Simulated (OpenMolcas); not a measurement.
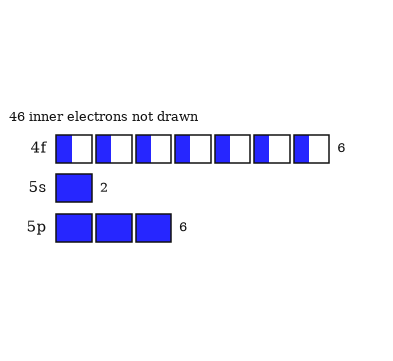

The outer shells of the leading configuration of the lowest level: a box for each of the 2l + 1 orbitals, shaded by the share of the shell that is filled, with the electron count at the right.

Run report: Eu³⁺, multiconfigurational calculation (part 1 of 2)

System: Eu³⁺, among 12 point charges of −1 e at 2.8 Å, cuboctahedron (Oh), whose field is part of the energies.
Method: state-averaged CASSCF, active space 6 electrons in the shell 4f, basis ANO-RCC-VDZP, DKH2 scalar Hamiltonian, spin-orbit coupling by RASSI with atomic mean-field integrals (OpenMolcas).

### Input file
```
&GATEWAY
Coord
1

Eu 0.0 0.0 0.0
Basis=ANO-RCC-VDZP
Group=XYZ
NoMove
AngMom=0.0 0.0 0.0
AMFI
XField
6 Angstrom 0
1.979899 1.979899 0.000000 -1.000000
1.979899 -1.979899 0.000000 -1.000000
0.000000 1.979899 1.979899 -1.000000
0.000000 1.979899 -1.979899 -1.000000
1.979899 0.000000 1.979899 -1.000000
1.979899 0.000000 -1.979899 -1.000000
&SEWARD
&RASSCF
FileOrb=start.orb
Symmetry=1
Spin=7
nActEl=6 0 0
Inactive=15 12
Ras2=0 7
CIRoot=7 7 1
SDav=7
CIMx=300
Iter=120 100
PrWF=0.3
OrbListing=Nothing
MaxOrb=0
>>> COPY $Project.JobIph JOB001
&RASSCF
FileOrb=start.orb
Symmetry=1
Spin=5
nActEl=6 0 0
Inactive=15 12
Ras2=0 7
CIRoot=140 140 1
SDav=140
CIMx=300
Iter=120 100
PrWF=0.3
OrbListing=Nothing
MaxOrb=0
CIOnly
>>> COPY $Project.JobIph JOB002
&RASSCF
FileOrb=start.orb
Symmetry=1
Spin=3
nActEl=6 0 0
Inactive=15 12
Ras2=0 7
CIRoot=162 162 1
SDav=588
CIMx=300
Iter=120 100
PrWF=0.3
OrbListing=Nothing
MaxOrb=0
CIOnly
>>> COPY $Project.JobIph JOB003
&RASSI
NrOfJobIphs=3 7 77 3
1 2 3 4 5 6 7
1 2 3 4 5 6 7 8 9 10 11 12 13 14 15 16 17 18 19 20 21 22 23 24 25 26 27
28 29 30 31 32 33 34 35 36 37 38 39 40 41 42 43 44 45 46 47 48 49 50 51
52 53 54 55 56 57 58 59 60 61 62 63 64 65 66 67 68 69 70 71 72 73 74 75
76 77
1 2 3
IphNames
JOB001
JOB002
JOB003
EJob
SpinOrbit
DIPRint=1.0
SOCoupling=1000.0
Subsets=2
Property=9
'ANGMOM' 1 'ANGMOM' 2 'ANGMOM' 3 'MLTPL  1' 1 'MLTPL  1' 2 'MLTPL  1' 3
'AMFI' 1 'AMFI' 2 'AMFI' 3
SOProperty=3
'ANGMOM' 1 'ANGMOM' 2 'ANGMOM' 3
```

The file start.orb holds starting orbitals from an earlier step. A driver script formed the levels outside the program, from RASSI's spin-orbit matrix and the active-space energies, averaged over the components of each term or state.

Hardware: 1 thread of Arm Neoverse V2, 112 GiB of memory available, shared host.

Launched with:
```bash
OMP_NUM_THREADS=1 MOLCAS_MEM=2252 MOLCAS_PROJECT=a pymolcas a.inp > a.log  # once for each step of the input, in one work folder
```

### Output (extracts)
```
--- SEWARD ---
Basis set label: EU.ANO-RCC...7S6P4D2F1G.

      Electronic valence basis set:
      ------------------
      Associated Effective Charge  63.000000 au
      Associated Actual Charge     63.000000 au
      Nuclear Model: Point charge

      Shell  nPrim  nBasis  Cartesian Spherical Contaminant
         s      25       7        X
         p      22       6        X
         d      15       4                 X
         f      11       2                 X
         g       4       1                 X
                  Relativistic Douglas-Kroll-Hess integrals:
                    - DKH order of Hamiltonian: 2
                    - DKH order of Properties : 0
                  Atomic mean-field integrals
--- RASSCF ---
Wave function specifications:
      -----------------------------

      Number of closed shell electrons          54
      Number of electrons in active shells       6
      Max number of holes in RAS1 space          0
      Max nr of electrons in RAS3 space          0
      Number of inactive orbitals               27
      Number of active orbitals                  7
      Number of secondary orbitals              34
      Spin quantum number                      3.0
      State symmetry                             1
Orbital specifications:
      -----------------------

      Symmetry species                           1   2
                                                ag  au
      Frozen orbitals                            0   0
      Inactive orbitals                         15  12
      Active orbitals                            0   7
      RAS1 orbitals                              0   0
      RAS2 orbitals                              0   7
      RAS3 orbitals                              0   0
      Secondary orbitals                        21  13
      Deleted orbitals                           0   0
      Number of basis functions                 36  32
      Number of CSFs                             7
      Number of root(s) required                 7
      Iter CI   SX   CI       RASSCF       Energy    max ROT     max BLB   max BLB  Level Ln srch  Step   QN
          iter iter root      energy       change     param      element    value   shift minimum  type update
 Nr of preliminary CI iterations:   1
      Total energies have been shifted. Add               -10000.00 au
        1   1    7    0  -840.17114341    0.00E+00  -9.38E-02   10  23 2 -2.96E-01*  0.00   0.00    SX    NO
        2   1    8    0  -840.27872564   -1.08E-01* -7.35E-02   12  25 1 -1.49E-01*  0.23   0.00    SX    NO
        3   1    7    0  -840.30724457   -2.85E-02* -5.30E-02    9  25 2  1.05E-01*  0.00   0.00    SX    NO
        4   1    8    0  -840.31553772   -8.29E-03* -4.27E-02   12  25 2  7.84E-02*  0.15   0.00    SX    NO
        5   1    7    0  -840.32219921   -6.66E-03* -1.67E-02    9  25 2  6.15E-02*  0.00   0.57    LS   YES
        6   1    7    0  -840.33152445   -9.33E-03* -1.73E-03    9  25 2  7.03E-03*  0.05   1.10    QN   YES
        7   1    5    0  -840.33160541   -8.10E-05*  5.03E-04   16  22 2 -1.77E-04*  0.06   1.01    QN   YES
        8   1    5    0  -840.33160543   -2.09E-08* -5.01E-04   16  22 2  1.76E-04*  0.06   0.52    SX   YES
        9   1    5    0  -840.33160543   -3.20E-09  -2.49E-04   16  22 2 -1.75E-04*  0.06   0.50    LS   YES
       10   1    4    0  -840.33160559   -1.55E-07*  1.41E-06    9  25 2 -1.03E-05   0.06   1.00    QN   YES
       11   1    3    0  -840.33160559   -4.73E-11   2.27E-07   12  25 2  1.00E-06   0.06   2.50    QN   YES
      Convergence after 11 iterations
       12   1    3    0  -840.33160559   -2.36E-11   2.27E-07    8  24 2  6.63E-08   0.06   2.50    QN   YES
      Natural orbitals and occupation numbers for root  1
      sym 2:   1.000000   1.000000   0.000000   1.000000   1.000000   1.000000   1.000000
      Natural orbitals and occupation numbers for root  2
      sym 2:   1.000000   1.000000  -0.000000   1.000000   1.000000   1.000000   1.000000
      Natural orbitals and occupation numbers for root  3
      sym 2:   1.000000   1.000000   1.000000   1.000000  -0.000000   1.000000   1.000000
::    RASSCF root number  1 Total energy: -10840.33176588
::    RASSCF root number  2 Total energy: -10840.33176588
::    RASSCF root number  3 Total energy: -10840.33176588
::    RASSCF root number  4 Total energy: -10840.33172858
::    RASSCF root number  5 Total energy: -10840.33140429
::    RASSCF root number  6 Total energy: -10840.33140429
::    RASSCF root number  7 Total energy: -10840.33140429
--- RASSCF ---
Wave function specifications:
      -----------------------------

      Number of closed shell electrons          54
      Number of electrons in active shells       6
      Max number of holes in RAS1 space          0
      Max nr of electrons in RAS3 space          0
      Number of inactive orbitals               27
      Number of active orbitals                  7
      Number of secondary orbitals              34
      Spin quantum number                      2.0
      State symmetry                             1
Orbital specifications:
      -----------------------

      Symmetry species                           1   2
                                                ag  au
      Frozen orbitals                            0   0
      Inactive orbitals                         15  12
      Active orbitals                            0   7
      RAS1 orbitals                              0   0
      RAS2 orbitals                              0   7
      RAS3 orbitals                              0   0
      Secondary orbitals                        21  13
      Deleted orbitals                           0   0
      Number of basis functions                 36  32
      Number of CSFs                           140
      Number of root(s) required               140
      Iter CI   SX   CI       RASSCF       Energy    max ROT     max BLB   max BLB  Level Ln srch  Step   QN
          iter iter root      energy       change     param      element    value   shift minimum  type update
 Nr of preliminary CI iterations:   1
        1   1    0    0-10840.10825154    0.00E+00   0.00E+00   16  29 2 -1.73E-02*  0.00   0.00    SX    NO
      Natural orbitals and occupation numbers for root  1
      sym 2:   0.949710   0.826095   0.821756   0.949195   0.809495   0.801419   0.842331
      Natural orbitals and occupation numbers for root  2
      sym 2:   0.928184   0.777554   0.821756   0.923481   0.897147   0.779726   0.872153
      Natural orbitals and occupation numbers for root  3
      sym 2:   0.775419   0.910586   0.881685   0.925188   0.907578   0.781080   0.818464
::    RASSCF root number  1 Total energy: -10840.22101163
::    RASSCF root number  2 Total energy: -10840.22101163
::    RASSCF root number  3 Total energy: -10840.22095645
::    RASSCF root number  4 Total energy: -10840.22095645
::    RASSCF root number  5 Total energy: -10840.22095645
::    RASSCF root number  6 Total energy: -10840.20525298
::    RASSCF root number  7 Total energy: -10840.20522498
::    RASSCF root number  8 Total energy: -10840.20522498
::    RASSCF root number  9 Total energy: -10840.20522498
::    RASSCF root number 10 Total energy: -10840.20520447
::    RASSCF root number 11 Total energy: -10840.20520447
::    RASSCF root number 12 Total energy: -10840.20511291
::    RASSCF root number 13 Total energy: -10840.20511291
::    RASSCF root number 14 Total energy: -10840.20511291
::    RASSCF root number 15 Total energy: -10840.20493277
::    RASSCF root number 16 Total energy: -10840.20493277
::    RASSCF root number 17 Total energy: -10840.20493277
::    RASSCF root number 18 Total energy: -10840.20489492
::    RASSCF root number 19 Total energy: -10840.20489492
::    RASSCF root number 20 Total energy: -10840.20487251
::    RASSCF root number 21 Total energy: -10840.20487251
::    RASSCF root number 22 Total energy: -10840.20487251
::    RASSCF root number 23 Total energy: -10840.19934510
::    RASSCF root number 24 Total energy: -10840.19934510
::    RASSCF root number 25 Total energy: -10840.19934510
::    RASSCF root number 26 Total energy: -10840.19921065
::    RASSCF root number 27 Total energy: -10840.19920446
::    RASSCF root number 28 Total energy: -10840.19920446
::    RASSCF root number 29 Total energy: -10840.19920446
::    RASSCF root number 30 Total energy: -10840.19919866
--- RASSCF ---
Wave function specifications:
      -----------------------------

      Number of closed shell electrons          54
      Number of electrons in active shells       6
      Max number of holes in RAS1 space          0
      Max nr of electrons in RAS3 space          0
      Number of inactive orbitals               27
      Number of active orbitals                  7
      Number of secondary orbitals              34
      Spin quantum number                      1.0
      State symmetry                             1
Orbital specifications:
      -----------------------

      Symmetry species                           1   2
                                                ag  au
      Frozen orbitals                            0   0
      Inactive orbitals                         15  12
      Active orbitals                            0   7
      RAS1 orbitals                              0   0
      RAS2 orbitals                              0   7
      RAS3 orbitals                              0   0
      Secondary orbitals                        21  13
      Deleted orbitals                           0   0
      Number of basis functions                 36  32
      Number of CSFs                           588
      Number of root(s) required               162
      Iter CI   SX   CI       RASSCF       Energy    max ROT     max BLB   max BLB  Level Ln srch  Step   QN
          iter iter root      energy       change     param      element    value   shift minimum  type update
 Nr of preliminary CI iterations:   1
        1   1    0    0-10840.10068132    0.00E+00   0.00E+00   16  29 2 -1.86E-02*  0.00   0.00    SX    NO
      Natural orbitals and occupation numbers for root  1
      sym 2:   0.864605   0.870999   0.841931   0.866232   0.850598   0.844312   0.861324
      Natural orbitals and occupation numbers for root  2
      sym 2:   0.870805   0.865164   0.845478   0.861090   0.849284   0.841748   0.866431
      Natural orbitals and occupation numbers for root  3
      sym 2:   0.866197   0.870076   0.843108   0.867313   0.848368   0.844745   0.860193
::    RASSCF root number  1 Total energy: -10840.12754678
::    RASSCF root number  2 Total energy: -10840.12754678
::    RASSCF root number  3 Total energy: -10840.12754678
::    RASSCF root number  4 Total energy: -10840.12219363
::    RASSCF root number  5 Total energy: -10840.12219363
::    RASSCF root number  6 Total energy: -10840.12219363
::    RASSCF root number  7 Total energy: -10840.12219304
::    RASSCF root number  8 Total energy: -10840.12219304
::    RASSCF root number  9 Total energy: -10840.12219304
::    RASSCF root number 10 Total energy: -10840.12218677
::    RASSCF root number 11 Total energy: -10840.12218677
::    RASSCF root number 12 Total energy: -10840.12208438
::    RASSCF root number 13 Total energy: -10840.12208438
::    RASSCF root number 14 Total energy: -10840.12208438
::    RASSCF root number 15 Total energy: -10840.12202739
::    RASSCF root number 16 Total energy: -10840.12202739
::    RASSCF root number 17 Total energy: -10840.12202739
::    RASSCF root number 18 Total energy: -10840.12199885
::    RASSCF root number 19 Total energy: -10840.12199885
::    RASSCF root number 20 Total energy: -10840.12198210
::    RASSCF root number 21 Total energy: -10840.12198210
::    RASSCF root number 22 Total energy: -10840.12198210
::    RASSCF root number 23 Total energy: -10840.12197466
::    RASSCF root number 24 Total energy: -10840.12197466
::    RASSCF root number 25 Total energy: -10840.12197466
::    RASSCF root number 26 Total energy: -10840.12196026
::    RASSCF root number 27 Total energy: -10840.11784745
::    RASSCF root number 28 Total energy: -10840.11784745
::    RASSCF root number 29 Total energy: -10840.11784745
::    RASSCF root number 30 Total energy: -10840.11783968
```

(Continued in part 2.) Outcome of the run: converged.

Time and hardware: the OpenMolcas run behind this took 53 s on one thread of Arm Neoverse V2. The machine was shared with other jobs, which can slow a run.
